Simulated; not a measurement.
ZnO2: single-point calculation

ZnO2 (R-3, 12 atoms in the cell), computed with DFT PBEsol, scalar-relativistic, plane waves, PAW, no spin polarisation.

The structure derives from a Materials Project entry. Figures and captions count atoms from 1; the log counts them from 0 in places.

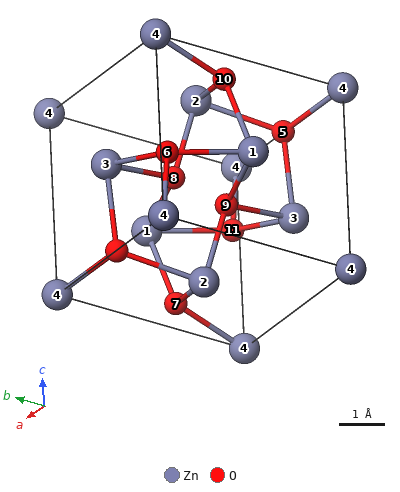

*The structure (ball-and-stick view of the cell of the calculation, seen at an oblique angle; atoms are numbered from 1 in the order of the input).*

## Input
```yaml
crystal:
  lattice:
    - [4.7408804884, 0.1756107108, 0.1756107108]
    - [0.1756107108, 4.7408804884, 0.1756107108]
    - [0.1756107108, 0.1756107108, 4.7408804884]
  atoms:
    - { symbol: Zn, position: [0.0, 0.5, 0.5] }
    - { symbol: Zn, position: [0.5, 0.5, 0.0] }
    - { symbol: Zn, position: [0.5, 0.0, 0.5] }
    - { symbol: Zn, position: [0.0, 0.0, 0.0] }
    - { symbol: O, position: [0.4124604578, 0.0875395422, 0.9124604578] }
    - { symbol: O, position: [0.0875395422, 0.9124604578, 0.4124604578] }
    - { symbol: O, position: [0.9124604578, 0.4124604578, 0.0875395422] }
    - { symbol: O, position: [0.5875395422, 0.5875395422, 0.5875395422] }
    - { symbol: O, position: [0.4124604578, 0.4124604578, 0.4124604578] }
    - { symbol: O, position: [0.0875395422, 0.5875395422, 0.9124604578] }
    - { symbol: O, position: [0.9124604578, 0.0875395422, 0.5875395422] }
    - { symbol: O, position: [0.5875395422, 0.9124604578, 0.0875395422] }
basis:
  ecutwfc: 520.0
kpoints:
  mp_grid: { grid: [6, 6, 6] }
hamiltonian:
  xc: pbesol
scf:
  occupations: { method: gaussian, width: 0.05 }
output:
  forces: true
  stress: true
  eigenvalues: true
  write_density: true
  write_potential: true
  elf: true
  volumetric_format: npy
```

Run on 4 threads of Intel Xeon @ 2.50GHz (Skylake/Cascade Lake), 32 GiB of memory available, shared host.

Launch command:
```bash
dft run input.yaml --threads 4 --pin off --max-ram 8192MiB --backend cpu --events-out ev --progress --plain --runs-dir out
```

## The program's output
```
Engine: dft, x86_64-unknown-linux-gnu
Pseudopotentials: kind: paw
Pseudopotential: Zn, paw, valence charge 12, recommended cutoff 420 eV (normal), Zn.paw
Pseudopotential: O, paw, valence charge 6, recommended cutoff 420 eV (normal), O.paw
Functional definition: PBEsol
  exchange = pbesol_x
  correlation = pbesol_c
Crystal: 12 atoms, lattice volume = 106.128 Å³
Basis set: ecut = 520 eV, 2849 PW (Γ), exchange–correlation on 72×72×72 points (8 copies of the dense FFT grid, shifted against one another)
Bands: 60, of which v1, the nominal top of the filled ones, is band 48 counted from 1 (47 counted from 0)
Symmetry: 6 space group operations
Space group: R-3 (ITA 148), of the structure as read, at distance tolerance 4.7e-5 Å
k-points: 40 of 216
Non-local potential: Zn, projectors of the file, l = 0: 2, l = 1: 2, l = 2: 3, l = 3: 1
Non-local potential: O, projectors of the file, l = 0: 2, l = 1: 2, l = 2: 1
PAW form: soft (Blöchl's): semilocal exchange-correlation on the pseudo side does not see the compensation charge
PAW frozen core: Zn, regenerated for the run's functional, and the local potential with it (the file was generated under x = pbe(κ = 0.804, μ = 0.2195149727645171), c = pbe(β = 0.06672455060314922))
PAW frozen core: O, regenerated for the run's functional, and the local potential with it (the file was generated under x = pbe(κ = 0.804, μ = 0.2195149727645171), c = pbe(β = 0.06672455060314922))
PAW one-centre angular grid: Zn, 590 points (default); XC on 64 Gauss nodes
PAW one-centre angular grid: O, 110 points (default); XC on 64 Gauss nodes
Initial density: superposition of atomic densities (neutral atoms: chi_scale 0, normalization atom), corrected by the library's trained network
Initial wavefunctions: pseudopotential atomic-orbital guess
Functional: x = pbesol(κ = 0.804, μ = 0.12345679012345678), c = pbesol(β = 0.046)
SCF iter   1: F=—  HF=-17598.540055 eV  |F-HF|=—  |Δ(HF+E_count)|=         —  Δρ=1.94e-2  dr2=3.41e-1  ethr=1.77e-3  ⟨swp⟩=6.7  Hψ=9910  notcnv=0  defer=21
preconditioner: auto → Resta (q_TF=auto, 2.683 Å⁻¹)  ε∞=7.2  [insulator: Δε(μ)=1.033 eV  Ē_g=14.145 eV  σ=0.050 eV  W_gap=1.00  n_scr=32 (ndim 8)  ℏωp=35.3 eV  f_vac=0.001  D(μ)=0.00/eV (n_scr^D=0)  ε∞_Penn≈7.2]
SCF iter   2: F=—  HF=-17598.455343 eV  |F-HF|=—  |Δ(HF+E_count)|=   8.47e-2  Δρ=7.27e-3  dr2=6.38e-2  ethr=3.56e-4  ⟨swp⟩=2.2  Hψ=3314  notcnv=0  defer=268
SCF iter   3: F=—  HF=-17598.437566 eV  |F-HF|=—  |Δ(HF+E_count)|=   1.78e-2  Δρ=1.74e-3  dr2=3.40e-3  ethr=6.65e-5  ⟨swp⟩=2.0  Hψ=4134  notcnv=0  defer=268
SCF iter   4: F=—  HF=-17598.437292 eV  |F-HF|=—  |Δ(HF+E_count)|=   2.74e-4  Δρ=1.19e-3  dr2=8.51e-4  ethr=3.54e-6  ⟨swp⟩=2.0  Hψ=3749  notcnv=0  defer=268
SCF iter   5: F=—  HF=-17598.436668 eV  |F-HF|=—  |Δ(HF+E_count)|=   6.24e-4  Δρ=2.37e-4  dr2=9.99e-5  ethr=8.86e-7  ⟨swp⟩=2.1  Hψ=3800  notcnv=0  defer=268
SCF iter   6: F=—  HF=-17598.436661 eV  |F-HF|=—  |Δ(HF+E_count)|=   6.97e-6  Δρ=7.37e-5  dr2=7.72e-6  ethr=1.04e-7  ⟨swp⟩=2.1  Hψ=3744  notcnv=0  defer=268
SCF iter   7: F=—  HF=-17598.436660 eV  |F-HF|=—  |Δ(HF+E_count)|=   1.67e-6  Δρ=1.95e-5  dr2=4.19e-7  ethr=8.04e-9  ⟨swp⟩=2.0  Hψ=3741  notcnv=0  defer=268
SCF iter   8: F=—  HF=-17598.436660 eV  |F-HF|=—  |Δ(HF+E_count)|=   8.66e-8  Δρ=1.79e-5  dr2=1.94e-7  ethr=1.04e-10  ⟨swp⟩=15.3  Hψ=22766  notcnv=0
SCF iter   9: F=-17598.436659 eV  HF=-17598.436659 eV  |F-HF|=4.74e-9  |Δ(HF+E_count)|=   1.86e-7  Δρ=4.09e-6  dr2=1.12e-8  ethr=1.04e-10  ⟨swp⟩=10.0  Hψ=20442  notcnv=0
SCF 1 converged in 9 iterations: F = -17598.436659 eV  dr2 = 1.12e-8
  greatest PAW one-centre occupation: 0.995 electrons in one spin orbital (limit 2), on the Zn atom at site 3 (counted from 0), in its partial waves of l = 2
```

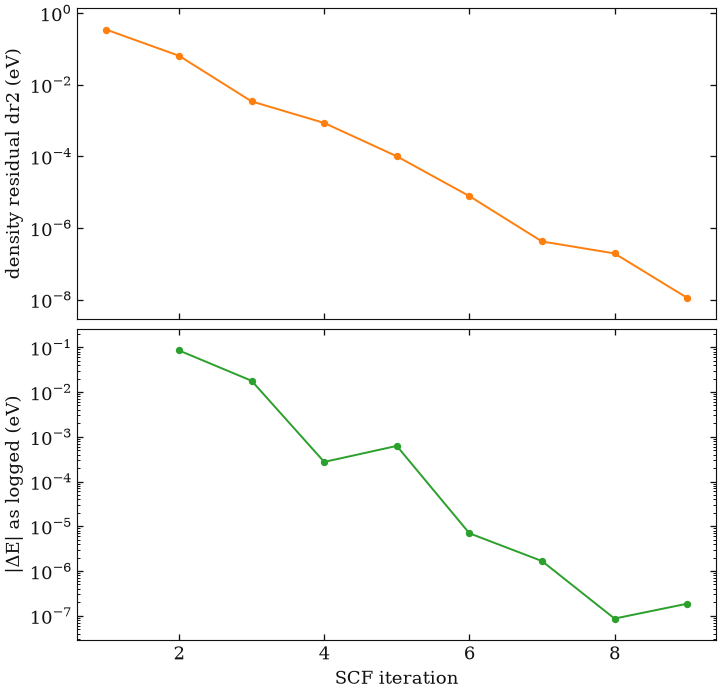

*Convergence of the self-consistent field: density residual dr2 and size of the energy change against the SCF iteration.*

The residual falls at every step.

```
SCF converged after 9 iterations
Free energy (F): -17598.436659 eV
Harris-Foulkes:  -17598.436659 eV  (|F-HF|=4.74e-9)
Internal energy: -17598.436659 eV  (E = F + TS)
E sigma→0 (E₀):  -17598.436659 eV
Fermi energy:    10.988238 eV
--- Per-component energies (eV) ---
  E_band       = 262.078408
  E_kinetic    = 1926.639271
  E_local      = -8222.955704  (includes V_loc(G=0)·N_el)
  E_nonlocal   = 2885.160466
  E_hartree    = 3267.744392
  E_xc         = -1120.833016
  E_vxc        = -952.541058  (∫ρ·V_xc dr)
  E_paw        = -8405.625741  (= ΣΔE_a)
  E_vpaw       = -1909.718135  (= ΣTr[D̂ρ^β])
  E_aug_tail   = 0.006034  (compensation charges beyond the density's cutoff)
  E_ewald      = -7932.044084
  E_core_change = 3.471723  (= ΣΔE_core)
  E_smearing   = -0.000000  (= −TS)
  E_closure    = 0.000000  (closes the sum)
  Σ components = -17598.436659   (vs F -17598.436659, Δ=0.00e0)
--- Forces (eV/Å), atoms counted from 1 ---
  atom   1  Zn     0.00000000     0.00000000     0.00000000
  atom   2  Zn     0.00000000     0.00000000    -0.00000000
  atom   3  Zn     0.00000000     0.00000000     0.00000000
  atom   4  Zn     0.00000000     0.00000000    -0.00000000
  atom   5  O     -0.79279103     1.28178776    -0.83747513
  atom   6  O      1.28178776    -0.83747513    -0.79279103
  atom   7  O     -0.83747513    -0.79279103     1.28178776
  atom   8  O     -0.89861809    -0.89861809    -0.89861809
  atom   9  O      0.89861809     0.89861809     0.89861809
  atom  10  O      0.83747513     0.79279103    -1.28178776
  atom  11  O     -1.28178776     0.83747513     0.79279103
  atom  12  O      0.79279103    -1.28178776     0.83747513
  max |Σ_I F_I| component: 0.00e0 eV/Å
--- Stress (GPa, compression-positive) ---
       17.704454      -8.805702      -8.805701
       -8.805701      17.704454      -8.805702
       -8.805702      -8.805701      17.704454
  P = ⅓ Tr σ = 17.7045 GPa (177.045 kbar)
--- Band table (eV; the first three rows and the last of 40) ---
  k-point 0: bands = ["-13.4557", "-12.7122", "-12.7122", "-11.8218", "-6.9012", "-5.6605", "-5.6605", "-5.1763", "1.5350", "1.7738", "1.9219", "1.9219", "2.6595", "2.8334", "2.8334", "3.5824", "3.5824", "3.8246", "3.8246", "3.9448", "4.1475", "4.1475", "4.5688", "4.6266", "4.6266", "4.6708", "4.7153", "4.7153", "4.8089", "4.9134", "4.9134", "4.9746", "5.0648", "5.0963", "5.0963", "5.1480", "5.1480", "5.3375", "5.3375", "5.4978", "7.0133", "7.0133", "7.2741", "10.0412", "10.0412", "10.1158", "10.5596", "10.5596", "11.8808", "13.6992", "14.7172", "14.7172", "14.8254", "17.7890", "17.7890", "18.1485", "20.3905", "20.3905", "20.7984", "21.4882"]
  k-point 1: bands = ["-13.4025", "-12.7476", "-12.7054", "-11.8295", "-6.9236", "-5.6671", "-5.6499", "-5.2305", "1.5116", "1.6233", "1.8194", "1.9154", "2.6617", "2.8168", "2.8926", "3.2894", "3.5661", "3.6544", "3.8634", "3.9934", "4.0322", "4.1890", "4.2585", "4.5393", "4.6442", "4.6922", "4.7410", "4.8970", "4.9300", "4.9668", "4.9835", "4.9988", "5.0874", "5.0979", "5.1497", "5.3098", "5.4363", "5.4707", "5.5343", "5.8147", "6.9980", "7.1813", "7.4355", "9.8484", "9.9321", "10.0745", "10.2697", "10.5294", "11.7960", "13.5778", "14.6276", "14.7861", "15.1445", "17.5679", "17.7716", "18.0487", "20.3068", "20.3917", "20.7885", "20.8526"]
  k-point 2: bands = ["-13.2621", "-12.8548", "-12.6919", "-11.8427", "-6.9682", "-5.6752", "-5.6176", "-5.3520", "1.3395", "1.4031", "1.6817", "1.8865", "2.5981", "2.8547", "3.0178", "3.0792", "3.4466", "3.5801", "3.7343", "3.8085", "4.0441", "4.2247", "4.3488", "4.3663", "4.6332", "4.7245", "4.7609", "4.8673", "4.9428", "4.9851", "5.0636", "5.1014", "5.1385", "5.1960", "5.2622", "5.3568", "5.6226", "5.7531", "6.0480", "6.7089", "6.9262", "7.7596", "8.0252", "9.1747", "9.5009", "9.6534", "10.0615", "10.4611", "11.6720", "13.5604", "14.3691", "14.7716", "15.8167", "17.0598", "17.7199", "17.7728", "19.8446", "20.1731", "20.5672", "20.9295"]
  k-point 39: bands = ["-12.9599", "-12.7899", "-12.7899", "-11.8012", "-7.2854", "-5.8679", "-5.8343", "-5.8343", "1.4748", "1.6292", "1.6292", "1.8783", "2.4929", "2.6729", "2.6729", "2.7797", "2.7797", "2.7797", "3.0169", "3.0169", "4.6952", "4.7568", "4.7568", "4.8296", "4.8296", "4.8984", "4.9557", "4.9678", "4.9678", "5.1241", "5.1241", "5.2419", "6.0248", "6.2287", "6.2587", "6.2587", "6.9416", "6.9416", "7.4937", "7.4937", "7.7612", "7.7612", "7.8256", "8.0507", "8.0507", "8.1399", "8.4374", "8.4374", "12.3245", "14.7283", "15.1527", "15.1527", "16.9627", "16.9627", "17.2516", "17.2795", "17.5437", "17.5437", "17.7999", "18.5612"]
```

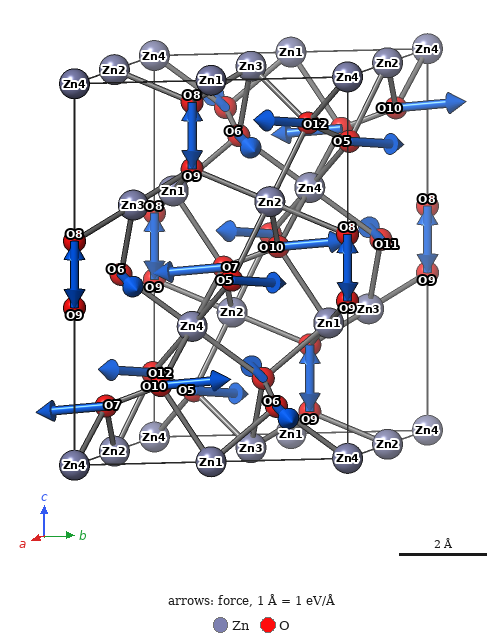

*Forces on the atoms as blue arrows (ball-and-stick view of the cell 3 times as large as that of the calculation, set on its symmetry axes, seen slightly off an axis; atoms are numbered from 1 in the order of the input).*

The largest act on O5, O6, O7, O10, O11, O12 (1.72 eV/Å); O8, O9 (1.56 eV/Å). The geometry is not a stationary point of this energy.

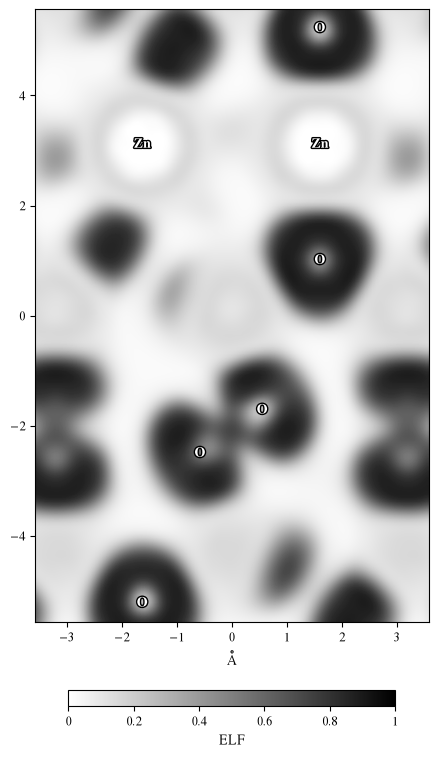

*Electron localisation function on the (011) plane of the conventional cell.*

The plane passes through Zn and O nuclei. O–O (1.40 Å): the ELF peaks at about 0.75 between the atoms (a covalent bond). Zn–O (2.11 Å): the ELF is about 0.20 at the midpoint. Core electrons are frozen (PAW), so the fields are smoothed inside the atomic spheres.

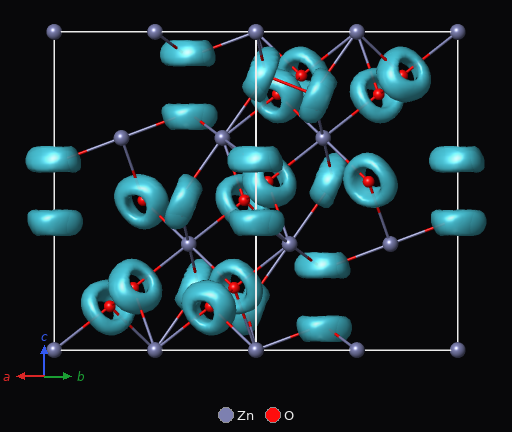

*Isosurface of the ELF at 0.8 (cyan), seen along [110]. Only the valence region is drawn (cores and ρ < 0.01 e/Å³ removed). Sticks mark near contacts. The outline is the cell set on symmetry axes.*

Profiles from the grid: O–O (1.40 Å): the ELF peaks at about 0.75 between the atoms, which marks a covalent bond. Zn–O (1.99 Å): the ELF is about 0.25 at the midpoint.

## Key numbers

- outcome: converged
- space group (tolerance 0.01 Å): R-3 (148)
- electrons treated: 96
- free energy: −17598.4367 eV
- Fermi energy: 10.988 eV
- gap on the k-point mesh: 0.86 eV
- pressure: 17.70 GPa
- largest force (length of the vector): 1.724 eV/Å
- wall time: 9.1 s (CPU time 34 s)
- peak memory: 0.73 GiB

## Notes

The cell is under a pressure of 17.7 GPa at this level, so it is not at its equilibrium volume.
